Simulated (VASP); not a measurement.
# Hf2InC under strain

Aim: follow the pressure of Hf2InC through compression, expansion and shear. All runs use PBEsol. Left out of this account: 1 further run (self-consistent run: a reference on another mesh). The start is a computed cell from the Materials Project.

Program: VASP 6.6.1. Level of theory: PBEsol; plane waves and PAW (Hf_pv, In_d, C). Results are calculated unless marked as measured.

**1. Starting point**

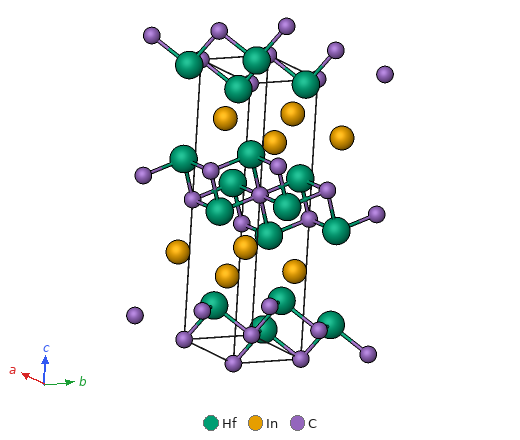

Start, viewed from a free direction; hafnium teal, indium orange, carbon purple. 2×2×1 cells are drawn. Bonds to atoms that aren't drawn are left out. Some periodic images of atoms are drawn too.

Coordinates:

```cif
data_structure
_symmetry_space_group_name_H-M 'P6_3/mmc'
_symmetry_Int_Tables_number 194
_cell_length_a 3.3101
_cell_length_b 3.3101
_cell_length_c 14.7734
_cell_angle_alpha 90.000
_cell_angle_beta 90.000
_cell_angle_gamma 120.000
_cell_volume 140.18
loop_
_atom_site_label
_atom_site_type_symbol
_atom_site_symmetry_multiplicity
_atom_site_Wyckoff_symbol
_atom_site_fract_x
_atom_site_fract_y
_atom_site_fract_z
_atom_site_occupancy
Hf1 Hf 4 f 0.66667 0.33333 0.58226 1
In1 In 2 d 0.66667 0.33333 0.25000 1
C1 C 2 a 0.00000 0.00000 0.50000 1
```

**2. Bands, cell as listed**

Levels along the symmetry lines show where the bands peak and cross; KPOINTS_OPT computes them in the converged potential. PBEsol restores the gradient expansion of exchange and is tuned for the cells of solids.

INCAR

```
SYSTEM = Hf2InC
PREC = Accurate
ENCUT = 520
EDIFF = 1E-06
NELM = 100
ISMEAR = -1
SIGMA = 0.05
LREAL = .FALSE.
ALGO = Normal
GGA = PS
NBANDS = 57
LASPH = .TRUE.
LORBIT = 11
LWAVE = .FALSE.
LCHARG = .FALSE.
KPAR = 8
```

POSCAR

```
Hf2InC
1.0
    3.3100688318      0.0000000000      0.0000000000
   -1.6550344159      2.8666036966      0.0000000000
    0.0000000000      0.0000000000     14.7733884300
Hf In C
4 2 2
Direct
    0.6666666700      0.3333333300      0.5822616500
    0.3333333300      0.6666666700      0.0822616500
    0.3333333300      0.6666666700      0.4177383500
    0.6666666700      0.3333333300      0.9177383500
    0.6666666700      0.3333333300      0.2500000000
    0.3333333300      0.6666666700      0.7500000000
    0.0000000000      0.0000000000      0.5000000000
    0.0000000000      0.0000000000      0.0000000000
```

KPOINTS

```
Automatic mesh
0
Gamma
10 10 2
0 0 0
```

KPOINTS_OPT

```
Line mode
12
Line-mode
Reciprocal
  0.00000000   0.00000000   0.00000000 GAMMA
  0.50000000   0.00000000   0.00000000 M

  0.50000000   0.00000000   0.00000000 M
  0.33333333   0.33333333   0.00000000 K

  0.33333333   0.33333333   0.00000000 K
  0.00000000   0.00000000   0.00000000 GAMMA

  0.00000000   0.00000000   0.00000000 GAMMA
  0.00000000   0.00000000   0.50000000 A

  0.00000000   0.00000000   0.50000000 A
  0.50000000   0.00000000   0.50000000 L

  0.50000000   0.00000000   0.50000000 L
  0.33333333   0.33333333   0.50000000 H

  0.33333333   0.33333333   0.50000000 H
  0.00000000   0.00000000   0.50000000 A

  0.50000000   0.00000000   0.50000000 L
  0.50000000   0.00000000   0.00000000 M

  0.33333333   0.33333333   0.00000000 K
  0.33333333   0.33333333   0.50000000 H
```

PAW data sets: Hf_pv, In_d and C (PBE family, release 64).

Command:

```
> mpirun -np 8 vasp_std
```

Log:

```text
[banner, memory and clock lines left out]
running    8 mpi-ranks, on    1 nodes
 distrk:  each k-point on    1 cores,    8 groups
 distr:  one band on    1 cores,    1 groups

 POSCAR found type information on POSCAR HfInC
 POSCAR found :  3 types and       8 ions
|                                                                             |
|           W    W    AA    RRRRR   N    N  II  N    N   GGGG   !!!           |
|           W    W   A  A   R    R  NN   N  II  NN   N  G    G  !!!           |
|           W    W  A    A  R    R  N N  N  II  N N  N  G       !!!           |
|           W WW W  AAAAAA  RRRRR   N  N N  II  N  N N  G  GGG   !            |
|           WW  WW  A    A  R   R   N   NN  II  N   NN  G    G                |
|           W    W  A    A  R    R  N    N  II  N    N   GGGG   !!!           |
|                                                                             |
|     For optimal performance we recommend to set                             |
|       NCORE = 2 up to number-of-cores-per-socket                            |
|     NCORE specifies how many cores store one orbital (NPAR=cpu/NCORE).      |
|     This setting can greatly improve the performance of VASP for DFT.       |
|     The default, NCORE=1 might be grossly inefficient on modern             |
|     multi-core architectures or massively parallel machines. Do your        |
|     Unfortunately you need to use the default for GW and RPA                |
|     calculations (for HF NCORE is supported but not extensively tested      |
|     yet).                                                                   |
|                                                                             |

|                                                                             |
|               ----> ADVICE to this user running VASP <----                  |
|                                                                             |
|     You enforced a specific xc type in the INCAR file but a different       |
|     [... a line on the potential file left out ...]
|     I HOPE YOU KNOW WHAT YOU ARE DOING!                                     |
|                                                                             |

 LDA part: xc-table for (Slater+PW92), standard interpolation
 POSCAR, INCAR and KPOINTS ok, starting setup
 FFT: planning ... GRIDC
 FFT: planning ... GRID_SOFT
 FFT: planning ... GRID
 WAVECAR not read
 entering main loop
       N       E                     dE             d eps       ncg     rms          rms(c)
DAV:   1     0.651796503101E+03    0.65180E+03   -0.34424E+04  3208   0.151E+03
DAV:   2     0.588628204590E+01   -0.64591E+03   -0.60277E+03  3232   0.430E+02
DAV:   3    -0.769337173360E+02   -0.82820E+02   -0.78064E+02  3696   0.136E+02
DAV:   4    -0.826260621409E+02   -0.56923E+01   -0.55947E+01  4320   0.325E+01
DAV:   5    -0.828642170238E+02   -0.23815E+00   -0.23770E+00  4424   0.674E+00    0.109E+02
DAV:   6    -0.734664816613E+02    0.93977E+01   -0.24373E+01  4209   0.199E+01    0.642E+01
DAV:   7    -0.736201143571E+02   -0.15363E+00   -0.66337E+00  3754   0.873E+00    0.189E+01
DAV:   8    -0.735641890799E+02    0.55925E-01   -0.54848E-01  3955   0.299E+00    0.406E+00
DAV:   9    -0.735430585975E+02    0.21130E-01   -0.10166E-01  3927   0.144E+00    0.179E+00
DAV:  10    -0.735419880661E+02    0.10705E-02   -0.19051E-02  4271   0.630E-01    0.725E-01
DAV:  11    -0.735418256599E+02    0.16241E-03   -0.26983E-03  4271   0.256E-01    0.576E-01
DAV:  12    -0.735418231194E+02    0.25405E-05   -0.25000E-04  4207   0.601E-02    0.496E-01
DAV:  13    -0.735417611643E+02    0.61955E-04   -0.53381E-04  4004   0.776E-02    0.163E-01
DAV:  14    -0.735417461397E+02    0.15025E-04   -0.69781E-05  3872   0.281E-02    0.533E-02
DAV:  15    -0.735417450270E+02    0.11127E-05   -0.85482E-06  3589   0.889E-03    0.119E-02
DAV:  16    -0.735417452768E+02   -0.24977E-06   -0.32561E-07  2196   0.297E-03
   1 F= -.73541745E+02 E0= -.73532402E+02  d E =-.186860E-01
 Start KPOINTS_OPT (optional k-point list driver)
k-point batch [1-28\108]
       N       E                     dE             ncg
DAV:   1     0.217433645384E+04   -0.57147E+05     3192
DAV:   2    -0.158156234599E+05   -0.17990E+05     3248
DAV:   3    -0.180194298606E+05   -0.22038E+04     3741
DAV:   4    -0.181644408178E+05   -0.14501E+03     4167
DAV:   5    -0.181711881228E+05   -0.67473E+01     4488
DAV:   6    -0.181713781339E+05   -0.19001E+00     4744
DAV:   7    -0.181713825052E+05   -0.43713E-02     4744
DAV:   8    -0.181713825801E+05   -0.74902E-04     4544
DAV:   9    -0.181713825817E+05   -0.15439E-05     3047
DAV:  10    -0.181713825820E+05   -0.32714E-06     2608
[...]
k-point batch [85-108\108]
       N       E                     dE             ncg
DAV:   1     0.218380905416E+04   -0.66129E+05     2761
DAV:   2    -0.128760268990E+05   -0.15060E+05     2800
DAV:   3    -0.147304745998E+05   -0.18544E+04     3134
DAV:   4    -0.148525695227E+05   -0.12209E+03     3608
DAV:   5    -0.148581418166E+05   -0.55723E+01     3848
DAV:   6    -0.148582853600E+05   -0.14354E+00     4047
DAV:   7    -0.148582879042E+05   -0.25442E-02     4024
DAV:   8    -0.148582879550E+05   -0.50809E-04     3816
DAV:   9    -0.148582879561E+05   -0.11246E-05     2560
DAV:  10    -0.148582879564E+05   -0.25825E-06     2080
```

Wall time 2.7 min (8 MPI ranks of AMD EPYC 7R43, shared host); peak memory 4.1 GiB; 21 min of CPU time.

Lines that name or quote the potential files are left out of all logs, and their timing lines are given in words.

From OUTCAR (step 2):

```text
ion  position               nearest neighbor table
   1  0.667  0.333  0.582-   7 2.26   7 2.26   7 2.26   3 3.09   3 3.09   3 3.09   6 3.13   6 3.13
                             6 3.13
   2  0.333  0.667  0.082-   8 2.26   8 2.26   8 2.26   4 3.09   4 3.09   4 3.09   5 3.13   5 3.13
                             5 3.13
   3  0.333  0.667  0.418-   7 2.26   7 2.26   7 2.26   1 3.09   1 3.09   1 3.09   5 3.13   5 3.13
                             5 3.13
   4  0.667  0.333  0.918-   8 2.26   8 2.26   8 2.26   2 3.09   2 3.09   2 3.09   6 3.13   6 3.13
                             6 3.13
   5  0.667  0.333  0.250-   2 3.13   3 3.13   2 3.13   3 3.13   2 3.13   3 3.13
   6  0.333  0.667  0.750-   1 3.13   4 3.13   1 3.13   4 3.13   1 3.13   4 3.13
   7  0.000  0.000  0.500-   1 2.26   3 2.26   3 2.26   1 2.26   1 2.26   3 2.26
   8  0.000  0.000  0.000-   2 2.26   4 2.26   2 2.26   4 2.26   4 2.26   2 2.26

  LATTYP: Found a hexagonal cell.
 ALAT       =     3.3100688318
 C/A-ratio  =     4.4631665324

 Subroutine GETGRP returns: Found 24 space group operations
 (whereof 12 operations were pure point group operations)

The static configuration has the point symmetry D_3d.
 The point group associated with its full space group is D_6h.

 Found     28 irreducible k-points:

   k-points           NKPTS =     28   k-points in BZ     NKDIM =     28   number of bands    NBANDS=     57

   dimension x,y,z NGX =    28 NGY =   28 NGZ =  112
   dimension x,y,z NGXF=    56 NGYF=   56 NGZF=  224

   ENCUT  =  520.0 eV  38.22 Ry    6.18 a.u.   6.15  6.15 27.47*2*pi/ulx,y,z

   NELECT =      74.0000    total number of electrons

 k-points in reciprocal lattice and weights: Automatic mesh
   0.00000000  0.00000000  0.00000000       0.005
   0.10000000  0.00000000  0.00000000       0.030
   0.20000000  0.00000000  0.00000000       0.030
   0.30000000  0.00000000  0.00000000       0.030
   0.40000000  0.00000000  0.00000000       0.030
   0.50000000  0.00000000  0.00000000       0.015
   0.10000000  0.10000000  0.00000000       0.030
   0.20000000  0.10000000  0.00000000       0.060
   0.30000000  0.10000000  0.00000000       0.060
[...]
0.40000000  0.20000000  0.50000000       0.030
   0.30000000  0.30000000  0.50000000       0.030

 average (electrostatic) potential at core
       1 -35.1871       2 -35.1871       3 -35.1871       4 -35.1871       5 -94.1202
       6 -94.1202       7 -47.6955       8 -47.6955

 E-fermi :   6.3997

 k-point     1 :       0.0000    0.0000    0.0000
  band No.  band energies     occupation
    ...
     30       3.5490      2.00000
     31       3.5687      2.00000
     32       3.5687      2.00000
     33       3.6638      2.00000
     34       4.6973      2.00000
     35       6.9117      0.00007
     36       7.4490      0.00000
     37       7.6348      0.00000
     38       7.6348      0.00000
     39       7.6489      0.00000
    ...

 k-point     2 :       0.1000    0.0000    0.0000
  band No.  band energies     occupation
    ...
     30       3.2953      2.00000
     31       3.5995      2.00000
     32       3.6161      2.00000
     33       4.3292      2.00000
     34       4.7232      2.00000
     35       6.9531      0.00003
     36       7.1608      0.00000
     37       7.1696      0.00000
     38       7.5453      0.00000
     39       7.8093      0.00000
    ...

 k-point     3 :       0.2000    0.0000    0.0000
  band No.  band energies     occupation
    ...
     32       3.7026      2.00000
     33       4.5434      2.00000
     34       5.0020      2.00000
     35       6.1768      1.97711
     36       6.2349      1.92866
     37       6.9707      0.00002
     38       7.5378      0.00000
     39       7.8290      0.00000
     40       8.2037      0.00000
     41       8.3297      0.00000
    ...

  Total       -2.6915329     -2.6915329     -2.3046344     -0.0000000      0.0000000      0.0000000
  in kB      -30.7627730    -30.7627730    -26.3407316     -0.0000000      0.0000000      0.0000000
  external PRESSURE =     -29.2887592 kB  Pullay stress =       0.0000000 kB

  energy-cutoff  :      520.00
  volume of cell :      140.18
      direct lattice vectors                 reciprocal lattice vectors
     3.310068832  0.000000000  0.000000000     0.302108521  0.174422436  0.000000000
    -1.655034416  2.866603697  0.000000000     0.000000000  0.348844872  0.000000000
     0.000000000  0.000000000 14.773388430     0.000000000  0.000000000  0.067689278

 POSITION                                       TOTAL-FORCE (eV/Angst)
 -----------------------------------------------------------------------------------
      1.65503      0.95553      8.60198         0.000000     -0.000000     -0.165042
     -0.00000      1.91107      1.21528         0.000000      0.000000     -0.165042
     -0.00000      1.91107      6.17141         0.000000      0.000000      0.165042
      1.65503      0.95553     13.55811         0.000000     -0.000000      0.165042
      1.65503      0.95553      3.69335        -0.000000      0.000000      0.000000
     -0.00000      1.91107     11.08004         0.000000     -0.000000      0.000000
      0.00000      0.00000      7.38669         0.000000      0.000000      0.000000
      0.00000      0.00000      0.00000         0.000000      0.000000      0.000000
 -----------------------------------------------------------------------------------
    total drift:                               -0.000008      0.000005     -0.000000

  FREE ENERGIE OF THE ION-ELECTRON SYSTEM (eV)
  ---------------------------------------------------
  free  energy   TOTEN  =       -73.5417452768 eV

  energy  without entropy=      -73.5230592299  energy(sigma->0) =      -73.53240225

 total charge
# of ion       s       p       d       tot
------------------------------------------
    1        0.315   6.532   1.670   8.517
    2        0.315   6.532   1.670   8.517
    3        0.315   6.532   1.670   8.517
    4        0.315   6.532   1.670   8.517
    5        0.908   0.766   9.839  11.513
    6        0.908   0.766   9.839  11.513
    7        0.866   1.535   0.000   2.401
    8        0.866   1.535   0.000   2.401
--------------------------------------------------
tot          4.807  30.732  26.357  61.895

[... 3 further parts left out ...]
```

Spin-orbit coupling is off here; with elements this heavy it splits and shifts levels by tenths of an eV or more. Harder data sets than Hf_pv exist (the GW ones), and pressures, volumes and forces can shift noticeably with them. The PAW data sets were made with PBE, which is usual practice but a small mismatch for other functionals. At this level the cell is under a tension of 2.9 GPa, so at these settings it is away from equilibrium.

Numbers from this step:

| Property | Result |
| --- | --- |
| electronic steps | 16 |
| electrons | 74 |
| bands | 57 |
| irreducible k points | 28 |
| symmetry operations | 24 |
| free energy (TOTEN) | -73.5417 eV |
| energy at zero smearing | -73.5324 eV |
| Fermi energy | 6.400 eV |
| pressure | -2.929 GPa |
| metallic | yes |

Electronic bands along the path, in eV, zero at the Fermi level; # counts the bands kept:

```
    point    #11    #12    #13    #14    #15   #16   #17   #18
        Γ   0.51   1.05   1.24   1.24   1.25  1.25  2.91  2.91
        M  -1.67  -1.57  -0.94  -0.91   2.04  3.01  3.06  3.47
        K  -1.01  -1.01  -1.01  -1.01  -0.03  1.54  1.71  1.71
        Γ   0.51   1.05   1.24   1.24   1.25  1.25  2.91  2.91
        A   0.83   0.83   1.24   1.24   1.24  1.24  3.00  3.00
        L  -1.60  -1.60  -0.92  -0.92   2.54  2.54  3.27  3.27
        H  -1.20  -1.20  -0.83  -0.83   0.67  0.67  1.64  1.64
        A   0.83   0.83   1.24   1.24   1.24  1.24  3.00  3.00
jump to L  -1.60  -1.60  -0.92  -0.92   2.54  2.54  3.27  3.27
        M  -1.67  -1.57  -0.94  -0.91   2.04  3.01  3.06  3.47
jump to K  -1.01  -1.01  -1.01  -1.01  -0.03  1.54  1.71  1.71
        H  -1.20  -1.20  -0.83  -0.83   0.67  0.67  1.64  1.64
```

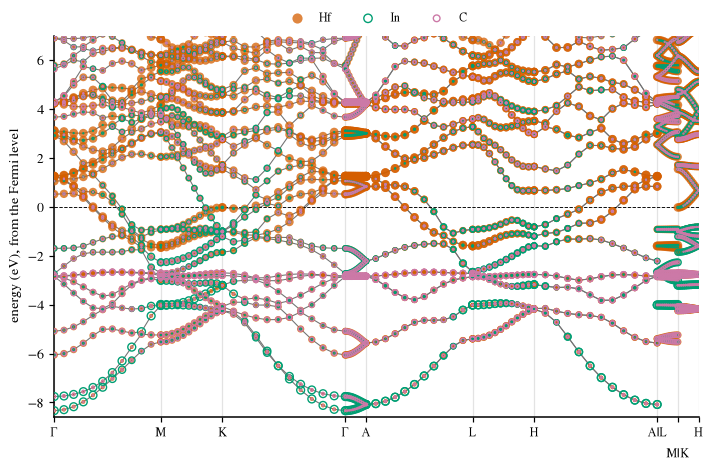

Electronic bands along the path; dots are coloured as in the legend, and their area grows with the weight.

Force by atom:

```
atom  x (eV/Å)  y (eV/Å)  z (eV/Å)   size
 Hf1     0.000     0.000    -0.165  0.165
 Hf2     0.000     0.000    -0.165  0.165
 Hf3     0.000     0.000     0.165  0.165
 Hf4     0.000     0.000     0.165  0.165
 In5     0.000     0.000     0.000  0.000
 In6     0.000     0.000     0.000  0.000
  C7     0.000     0.000     0.000  0.000
  C8     0.000     0.000     0.000  0.000
```

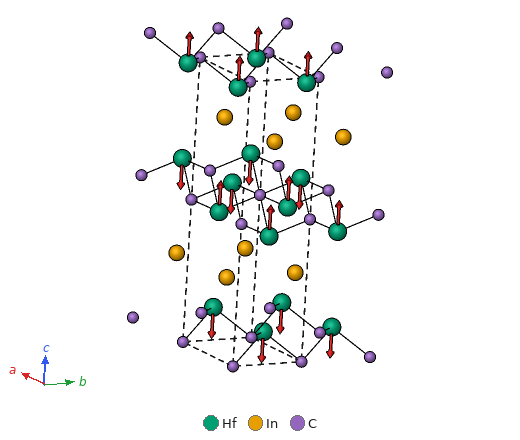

Force as arrows, the longest 0.165 eV/Å. Bonds to atoms that aren't drawn are left out. 2×2×1 cells are drawn. Some periodic images of atoms are drawn too.

There is no gap at this level.

[end of part 1 of 4]

[Lines on the potential files, build, host, timing and source positions are cut from VASP's logs without a mark.]

[Logs are printed without paths, hosts, clocks, repeated set-up lines and the standing remarks that a program may print on its own settings, such as how far it seeks lower states.]

[Hosts, paths, dates, database ids (printed as entryN), source tags and the programs' standing remarks are cut or masked in the printed files.]

[A measured line is paired with the nearest computed mode of its activity, which favours agreement.]

[In band tables of VASP the shares of atoms and orbitals are scaled to a sum of 1 inside the atoms' spheres.]
